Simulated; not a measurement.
Single-point calculation, with input and output: CH₆AlN

- system: CH₆AlN
- method: RKS B2PLYP (frozen core)/def2-TZVPP

The geometry comes from this level: PBE0-D4/def2-TZVP.

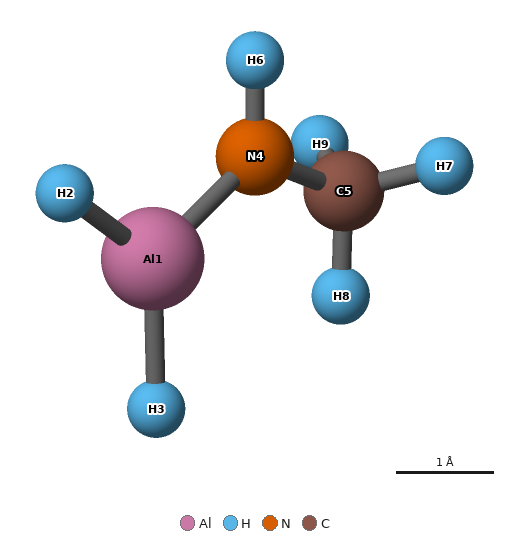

Fig. 1: The input geometry (ball-and-stick view, seen at a tilt; atoms are numbered from 1 in the order of the input). Sticks mark near contacts. Bond lengths as drawn: Al–H 1.58 Å, Al–N 1.77 Å, C–H 1.09 to 1.10 Å, C–N 1.45 Å and H–N 1.01 Å.

Input
```yaml
crystal:
  periodic: [false, false, false]
  atoms:
    - {symbol: Al, position_ang: [0.554322, 0.359520, 1.087444]}
    - {symbol: H, position_ang: [0.868777, 1.840703, 1.552279]}
    - {symbol: H, position_ang: [-0.179523, -0.733349, 1.969172]}
    - {symbol: N, position_ang: [1.060917, -0.110233, -0.539544]}
    - {symbol: C, position_ang: [0.897364, -1.386431, -1.201626]}
    - {symbol: H, position_ang: [1.531609, 0.562160, -1.127356]}
    - {symbol: H, position_ang: [1.857361, -1.842408, -1.471674]}
    - {symbol: H, position_ang: [0.383112, -2.084880, -0.536933]}
    - {symbol: H, position_ang: [0.297886, -1.307852, -2.116417]}
basis:
  gaussian: {orbitals: def2-TZVPP}
hamiltonian: {xc: {name: B2PLYP}}
```

Command:
```bash
dft run in.yaml --threads 4 --pin off --events-out ev --progress --plain --max-ram 9574MiB
```

What the program printed
```
Functional definition: B2PLYP
  name "B2PLYP"
  cite "Grimme, J. Chem. Phys. 124, 034108 (2006) doi:10.1063/1.2148954"
  cite "Becke, Phys. Rev. A 38, 3098 (1988) doi:10.1103/PhysRevA.38.3098"
  cite "Lee, Yang & Parr, Phys. Rev. B 37, 785 (1988) doi:10.1103/PhysRevB.37.785"
  parameter a = 0.53
  parameter c = 0.27
  exchange = (1 - a)*b88_x + a*exact_x
  correlation = (1 - c)*lyp_c + c*(mp2_os + mp2_ss)
1086 factors; integrals over basis functions are off by at most 1.3e-3 eV
mean field evaluation 1: about -9208.0808 eV, gradient 5.2e1 eV
mean field evaluation 2: about -9208.0801 eV, gradient 5.2e1 eV
mean field evaluation 4: about -9213.5726 eV, gradient 6.4e0 eV
mean field evaluation 8: about -9213.6580 eV, gradient 3.4e-1 eV
mean field evaluation 16: about -9213.6583 eV, gradient 2.3e-5 eV
mean field -9213.65830052 eV, -338.5956973022 hartree, gradient 4.3e-6 eV, S^2 0.000000; 0 other end points of the search recorded, 0 dependent functions left out
7 core orbitals not correlated: weight in the atoms' cores, before any rotation towards them, 1.000 or more for the frozen orbitals, at most 0.000 for the correlated occupied ones
reference -9213.65847816 eV, -338.5957038304 hartree; 9, 9 occupied and 172, 172 virtual orbitals, 1086 factors
second order -15.75911480 eV of doubles, -0.00000000 eV of singles
Total energy: -9217.91343916 eV, -338.7520707629 hartree
```

Summary

- outcome: converged
- total energy: −9217.9134 eV
- mean-field energy: −9213.6585 eV
- SCF solution under orbital rotations: stable
- hardware: 4 threads of Arm Neoverse V2, 23 GiB of memory available, shared host
- wall time: 1.9 s (CPU time 7.3 s)
- peak memory: 0.5 GiB
